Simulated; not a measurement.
**CuSn₂O₂ (slab): density, localisation and related maps**

Input

```
crystal:
  lattice:
    - [3.8201708766, 0.0, 0.0]
    - [0.0, 3.8201708766, 0.0]
    - [0.0, 0.0, 19.3630360333]
  atoms:
    - { symbol: Sn, position: [0.5, 0.0, 0.2065791745] }
    - { symbol: O, position: [0.0, 0.0, 0.2675984287] }
    - { symbol: O, position: [0.5, 0.5, 0.2675984287] }
    - { symbol: Sn, position: [0.0, 0.5, 0.3286176828] }
    - { symbol: Cu, position: [0.0, 0.75, 0.4835520637], spin: 1.0 }
basis:
  ecutwfc: 420
kpoints:
  mp_grid: { grid: [7, 7, 1] }
hamiltonian:
  xc: pbe
  pseudopotentials: { kind: paw, paw: { folder: soft_1 } }
  dispersion: d3bj
scf:
  occupations: { method: gaussian, width: 0.05 }
output:
  forces: true
  eigenvalues: true
  populations: true
  write_density: true
  write_potential: true
  elf: true
  volumetric_format: npy
magnetization:
  spin_polarized: true
efield:
  axis: 3
  dipole_correction: true
  ramp_width: 0.04
```

Command:

```sh
dft run input.yaml --threads 1 --pin off --max-ram 3072MiB --backend cpu --events-out ev --progress --plain --runs-dir out
```

A point of a scan over the structure, not its minimum; not relaxed (largest force 0.3 eV/Å); PAW files of the earlier set (soft_1); the program warned that a starting moment wasn't kept; spin-polarised, but the moments vanished.

Level of theory: DFT PBE+D3(BJ), scalar-relativistic, plane waves, PAW.

Core electrons are frozen (PAW), and the valence fields are smoothed inside the atomic spheres.

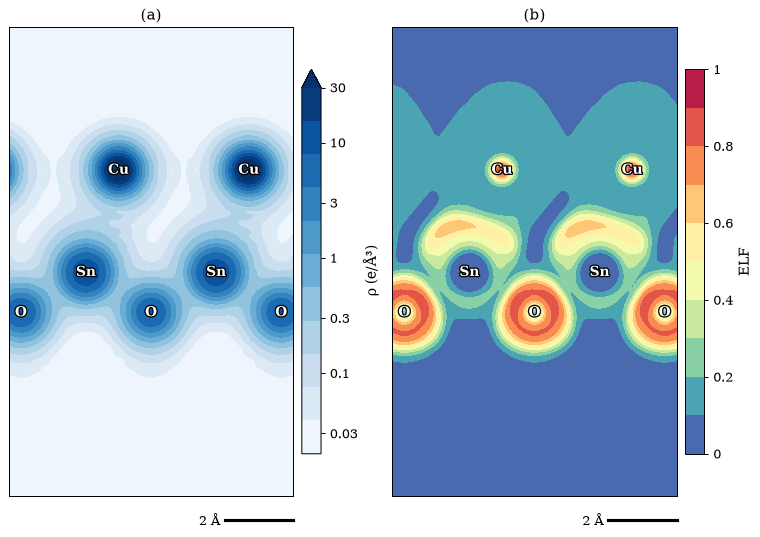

Figure 1. (a) valence electron density; (b) ELF on the (100) plane of the calculation cell, a cut from vacuum to vacuum.

Describe what can be read from this map.

The plane passes through O, Sn and Cu nuclei.
Sn–O (2.25 Å): the density is about 0.43 e/Å³ at the midpoint; the ELF peaks at about 0.85 in the valence shell of O, 0.6 Å from its nucleus, and is about 0.20 at the midpoint: no shared electron pair shows on this line.
Cu–Sn (3.15 Å): ρ at the midpoint is about 0.16 e/Å³; the ELF is about 0.40 at the midpoint.
The density dies away to nearly zero in the vacuum.
The features right at Cu lie inside the PAW spheres, where the map follows smoothed inner orbitals and isn't to be read closely.

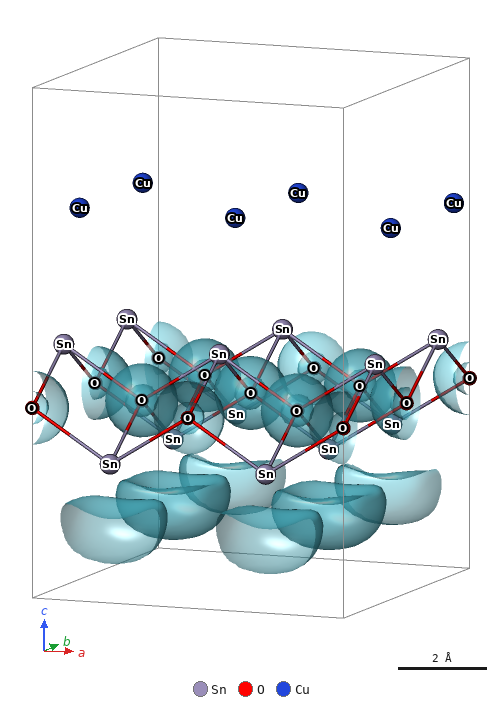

Figure 2. Isosurface of the ELF at 0.7 (cyan), seen slightly off an axis. Core shells and regions of very low density are left out. Sticks mark near contacts.

What do the ELF domains correspond to?

The ELF exceeds this value in one lobe on Sn, pointing away from the bonds (lone pairs) and two regions wrapped around O (the valence shell of each), counted in one cell of 5 atoms. Counts are for one cell; the picture repeats the cell along the surface.

Metal or insulator at this level of theory?

It is metallic or semimetallic at this level of theory: no gap opens.

Run time: the PBE+D3(BJ) single point behind this (5 atoms in its input) took 97 s of wall time on one thread of Arm Neoverse V1, with a peak memory of 0.6 GiB. The host was shared, and the program was a development build.
